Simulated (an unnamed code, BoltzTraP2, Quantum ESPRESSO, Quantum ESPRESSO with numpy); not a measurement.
# Quantum ESPRESSO and the unnamed code on the carriers of BN, part 2 of 4

Wanted: the same band-edge quantities of BN from two programs at one cell.

Quantum ESPRESSO 7.5 and the unnamed code; DFT LDA, scalar-relativistic, plane waves, PseudoDojo norm-conserving pseudopotentials.

So far. Step 2 (Ground state, Quantum ESPRESSO): At this level the gap is 3.35 eV on the k-mesh of the self-consistent run, which can miss the band edges.

### Step 4. Effective masses, Quantum ESPRESSO

Central differences along 13 directions give the curvature at each extremum. Two step lengths are used, which the caption names.

bands.in

```
&CONTROL
  verbosity = 'high'
  calculation = 'bands'
  prefix      = 'x'
  outdir      = './tmp'
  pseudo_dir  = './pseudo'
/
&SYSTEM
  nbnd = 12
  ibrav       = 0
  nat         = 2
  ntyp        = 2
  ecutwfc     = 84.0
  occupations = 'fixed'
/
&ELECTRONS
  diago_full_acc = .true.
  diago_thr_init = 1.0d-9
  conv_thr         = 1.0d-12
  mixing_beta      = 0.7
  electron_maxstep = 100
/
ATOMIC_SPECIES
 B      10.8100  B.upf
 N      14.0070  N.upf
CELL_PARAMETERS angstrom
     2.487321464   -0.002382553    0.002070078
    -1.238464110    2.157076971   -0.001900714
    -0.622002154   -1.079008877    3.247407109
ATOMIC_POSITIONS crystal
 B      0.002546216   0.002246162  -0.006595019
 N      0.336111181   0.668676235   0.993400019
K_POINTS crystal
 106
  -0.500000000 -0.500000000 -0.500000000 1
  -0.484165220 -0.507884307 -0.503959789 1
  -0.500015168 -0.486267621 -0.506869184 1
  -0.499986821 -0.500012100 -0.479326364 1
  -0.488813845 -0.495864789 -0.507657240 1
  -0.488792394 -0.515285305 -0.497942747 1
  -0.488793801 -0.505583603 -0.488181526 1
  -0.488812438 -0.505566491 -0.517418462 1
      [... 98 more points cut here ...]
```

Started as:

```bash
$ OMP_NUM_THREADS=1 mpirun -n 4 pw.x -nk 4 -in bands.in > bands.out
```

What it wrote:

```text
[banner, memory and clock lines left out]
Program PWSCF v.7.5

     Atomic positions and unit cell read from directory:
     ./tmp/x.save/

     G-vector sticks info

     bravais-lattice index     =            0
     lattice parameter (alat)  =       4.7004  a.u.
     unit-cell volume          =     117.5176 (a.u.)^3
     number of atoms/cell      =            2
     number of atomic types    =            2
     number of electrons       =         8.00
     number of Kohn-Sham states=           12
     kinetic-energy cutoff     =      84.0000  Ry
     charge density cutoff     =     336.0000  Ry
     Exchange-correlation= SLA  PW   NOGX NOGC
                           (   1   4   0   0   0   0   0)

     celldm(1)=   4.700360  celldm(2)=   0.000000  celldm(3)=   0.000000
     celldm(4)=   0.000000  celldm(5)=   0.000000  celldm(6)=   0.000000

     crystal axes: (cart. coord. in units of alat)
               a(1) = (   0.999999  -0.000958   0.000832 )
               a(2) = (  -0.497910   0.867228  -0.000764 )
               a(3) = (  -0.250069  -0.433803   1.305583 )

     reciprocal axes: (cart. coord. in units 2 pi/alat)
               b(1) = (  1.000233  0.574611  0.382507 )
               b(2) = (  0.000786  1.153888  0.383551 )
               b(3) = ( -0.000637  0.000309  0.765922 )

     PseudoPot. # 1 for B  read from file:
     ./pseudo/B.upf
     Pseudo is Norm-conserving + core correction, Zval =  3.0
     Using radial grid of 1498 points,  4 beta functions with:
                l(1) =   0
                l(2) =   0
                l(3) =   1
                l(4) =   1

     PseudoPot. # 2 for N  read from file:
     ./pseudo/N.upf
     Pseudo is Norm-conserving + core correction, Zval =  5.0
     Using radial grid of 1058 points,  4 beta functions with:
                l(1) =   0
                l(2) =   0
                l(3) =   1
                l(4) =   1

     atomic species   valence    mass     pseudopotential
     B                 3.00    10.81000     B ( 1.00)
     N                 5.00    14.00700     N ( 1.00)

     No symmetry found

   Cartesian axes

     site n.     atom                  positions (alat units)
         1        B      tau(   1) = (   0.0030770   0.0048064  -0.0086099  )
         2        N      tau(   2) = (  -0.2452483   0.1486328   1.2967349  )

   Crystallographic axes

     site n.     atom                  positions (cryst. coord.)
         1        B      tau(   1) = (  0.0025462  0.0022462 -0.0065950  )
         2        N      tau(   2) = (  0.3361112  0.6686762  0.9934000  )

     number of k points=   106
                       cart. coord. in units 2pi/alat
        k(    1) = (  -0.5001909  -0.8644041  -0.7659900), wk =   0.0188679
        k(    2) = (  -0.4843561  -0.8644041  -0.7659900), wk =   0.0188679
        k(    3) = (  -0.5001909  -0.8485693  -0.7659900), wk =   0.0188679
        k(    4) = (  -0.5001909  -0.8644041  -0.7501552), wk =   0.0188679
        k(    5) = (  -0.4889940  -0.8532072  -0.7659900), wk =   0.0188679
        k(    6) = (  -0.4889940  -0.8756010  -0.7659900), wk =   0.0188679
        [...]

                       cryst. coord.
        k(    1) = (  -0.5000000  -0.5000000  -0.5000000), wk =   0.0188679
        k(    2) = (  -0.4841652  -0.5078843  -0.5039598), wk =   0.0188679
        k(    3) = (  -0.5000152  -0.4862676  -0.5068692), wk =   0.0188679
        k(    4) = (  -0.4999868  -0.5000121  -0.4793264), wk =   0.0188679
        k(    5) = (  -0.4888138  -0.4958648  -0.5076572), wk =   0.0188679
        k(    6) = (  -0.4887924  -0.5152853  -0.4979427), wk =   0.0188679
        [...]

     Dense  grid:    12245 G-vectors     FFT dimensions: (  27,  27,  40)

     The potential is recalculated from file :
     ./tmp/x.save/charge-density

     Starting wfcs are    8 randomized atomic wfcs +    4 random wfcs

     Band Structure Calculation
     Davidson diagonalization with overlap

     Computing kpt #:     1  of    27 on this pool

     Computing kpt #:     2  of    27 on this pool

     Computing kpt #:     3  of    27 on this pool

     Computing kpt #:     4  of    27 on this pool

     Computing kpt #:     5  of    27 on this pool

     Computing kpt #:     6  of    27 on this pool

     Computing kpt #:     7  of    27 on this pool

     Computing kpt #:     8  of    27 on this pool

     Computing kpt #:     9  of    27 on this pool

     Computing kpt #:    10  of    27 on this pool

     Computing kpt #:    11  of    27 on this pool

     Computing kpt #:    12  of    27 on this pool

     Computing kpt #:    13  of    27 on this pool

     Computing kpt #:    14  of    27 on this pool

     Computing kpt #:    15  of    27 on this pool

     Computing kpt #:    16  of    27 on this pool

[...]
Computing kpt #:    20  of    27 on this pool

     Computing kpt #:    21  of    27 on this pool

     Computing kpt #:    22  of    27 on this pool

     Computing kpt #:    23  of    27 on this pool

     Computing kpt #:    24  of    27 on this pool

     Computing kpt #:    25  of    27 on this pool

     Computing kpt #:    26  of    27 on this pool

     Computing kpt #:    27  of    27 on this pool

     ethr =  1.00E-09,  avg # of iterations = 28.9

     End of band structure calculation

          k =-0.5002-0.8644-0.7660 (  1534 PWs)   bands (ev):

    -9.4521  -3.9548   0.5597   3.1577   8.3324  14.9792  19.6795  24.1569
    25.7014  26.5898  31.0735  31.6830

          k =-0.4844-0.8644-0.7660 (  1532 PWs)   bands (ev):

    -9.4599  -3.9411   0.5590   3.1419   8.3547  14.9860  19.6755  24.1437
    25.7018  26.5677  31.0694  31.6895

          k =-0.5002-0.8486-0.7660 (  1532 PWs)   bands (ev):

    -9.4531  -3.9485   0.5497   3.1551   8.3417  14.9957  19.6695  24.1452
    25.6970  26.5762  31.0758  31.6907

          k =-0.5002-0.8644-0.7502 (  1534 PWs)   bands (ev):

    -9.4529  -3.9563   0.5600   3.1631   8.3407  14.9797  19.6709  24.0868
    25.7475  26.5899  31.0659  31.5673

     [... levels at further points cut ...]
          k = 0.3846 0.6145 0.3647 (  1533 PWs)   bands (ev):

    -9.0915  -3.4845  -1.9612   5.0597  10.0997  17.0985  18.5571  19.1786
    21.9817  24.8612  28.3308  31.0191

     XML data file, pseudopotentials, collected wavefunctions
```

This step gave:

```yaml
gap: 3.245 eV
least_direct_gap_at_the_extrema: 5.038 eV
```

Principal masses from central differences at 0.008 and 0.03 1/Å; none where several bands meet, where no mass tensor could be fitted or where the gap at the point is too small for a parabola; 0.04 and 0.08 1/Å away from Γ, where the plane-wave count jumps with k. Band extrema:

| band | point | k1 | k2 | k3 | valleys in the zone | degeneracy | E - E_VBM (eV) | direct gap there (eV) | m1 (m_e) | m2 (m_e) | m3 (m_e) | DOS mass of one valley (m_e) | conductivity mass (m_e) | non-parabolicity (1/eV) |
| --- | --- | --- | --- | --- | --- | --- | --- | --- | --- | --- | --- | --- | --- | --- |
| conduction | Y_2 | -0.5 | -0.5 | 0.5 | 1 | 1 | 3.245 | 5.175 | 0.212 | 0.737 | 2.29 | 0.71 | 0.46 | - |
| valence | (-0.63,0.37,0.13) | 0.366 | 0.366 | 0.134 | 2 | 1 | 0 | 5.038 | 0.652 | 0.792 | 1.8 | 0.977 | 0.896 | - |

Cartesian directions of the cell. Directional masses, by row:

| band | point | branch from the edge | offset from the edge (eV) | m along 100 (m_e) | m along 010 (m_e) | m along 001 (m_e) | m along 110 (m_e) | m along 101 (m_e) | m along 011 (m_e) | m along 111 (m_e) |
| --- | --- | --- | --- | --- | --- | --- | --- | --- | --- | --- |
| conduction | Y_2 | 1 | 0 | 0.274 | 0.659 | 0.738 | 1.39 | 0.4 | 0.695 | 1.07 |
| valence | (-0.63,0.37,0.13) | 1 | 0 | 0.683 | 0.752 | 1.81 | 0.78 | 0.982 | 1.07 | 0.961 |

The refined gap is 3.245 eV, 102 meV under the value on the ground-state mesh, which misses an extremum.

### Step 5. Transport from the interpolated bands, Quantum ESPRESSO

The bands are interpolated by star functions and summed on a fine mesh. With rigid bands and one relaxation time τ, the Seebeck coefficient is free of τ and the conductivities scale with it.

This step: DFT LDA, scalar-relativistic, plane waves, PseudoDojo norm-conserving pseudopotentials (Quantum ESPRESSO with numpy post-processing).

Numbers from this step:

- hole density-of-states mass at 300 K: 1.31 m_e, all valleys
- electron density-of-states mass at 300 K: 0.665 m_e, all valleys; rough where light
- gap used: 3.245 eV

Mean of the diagonal. The Seebeck coefficient by n-type doping:

| n-type doping (cm^-3) | 600 K (μV/K) | 900 K (μV/K) |
| --- | --- | --- |
| 1.0e17 | - | -786 |
| 1.0e18 | - | -588 |
| 3.0e18 | - | -493 |
| 1.0e19 | - | -390 |
| 3.0e19 | - | -298 |
| 1.0e20 | - | -202 |
| 3.0e20 | - | - |
| 1.0e21 | -43.7 | -68.6 |

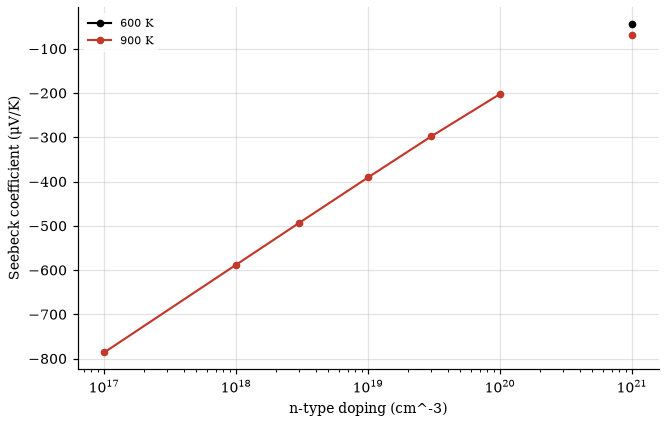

Seebeck coefficient, plotted against n-type doping.

Mean of the diagonal. Table of Seebeck coefficient by p-type doping:

| p-type doping (cm^-3) | 600 K (μV/K) | 900 K (μV/K) |
| --- | --- | --- |
| 1.0e17 | 838 | 902 |
| 1.0e18 | 639 | 703 |
| 3.0e18 | 545 | 609 |
| 1.0e19 | 442 | 505 |
| 3.0e19 | 348 | 412 |
| 1.0e20 | 250 | 311 |
| 3.0e20 | - | 225 |
| 1.0e21 | 100 | 146 |

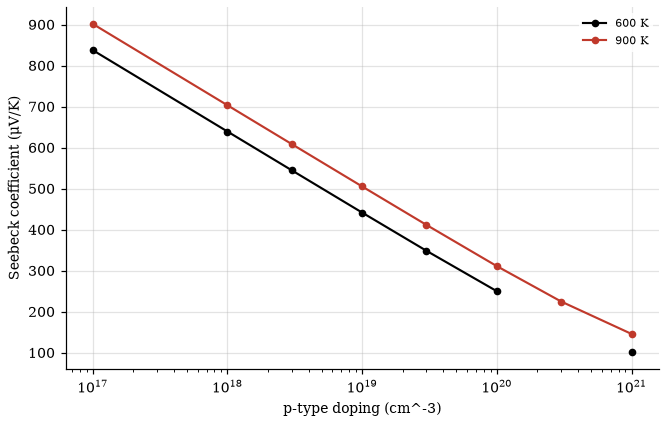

Seebeck coefficient against p-type doping.

Settings: bands on 8×8×8 points, 1434 star functions (5 a point), sums on 60×60×40; no shift of the gap.

The thermal density-of-states mass of electrons, 0.67 mₑ, agrees with 0.71 mₑ from the curvature and the valley count.

### Step 6. Deformation potentials, Quantum ESPRESSO

Levels of different cells share no zero. Differences between bands need none; single edges are taken against the potential at the nuclei.

Central differences at +-0.01; hydro per unit volume strain; mean over a degenerate set; potential at the nuclei: smooth potential under a Gaussian of 0.2 Å, mean over atoms; neither reference gives absolute potentials. Deformation, by row:

| strain | band | point | kx (Å⁻¹) | ky (Å⁻¹) | kz (Å⁻¹) | dE/d(strain), from the electrostatic potential at the nuclei (eV) | the same from the deepest semicore band (eV) | lowest branch less the mean (eV) | highest branch less the mean (eV) |
| --- | --- | --- | --- | --- | --- | --- | --- | --- | --- |
| xx | conduction | Y_2 | -1.262 | 0.731 | -0.966 | 0.034 | - | - | - |
| xx | valence | (-0.63,0.37,0.13) | -0.923 | 1.316 | 0.001 | 5.61 | - | - | - |

[end of part 2 of 4]

[Launcher and loader lines and one remark on files are left out of these logs.]

[Logs are printed without paths, hosts, clocks, repeated set-up lines and the standing remarks that a program may print on its own settings, such as how far it seeks lower states.]

[Hosts, paths, dates, database ids (printed as entryN), source tags and the programs' standing remarks are cut or masked in the printed files.]
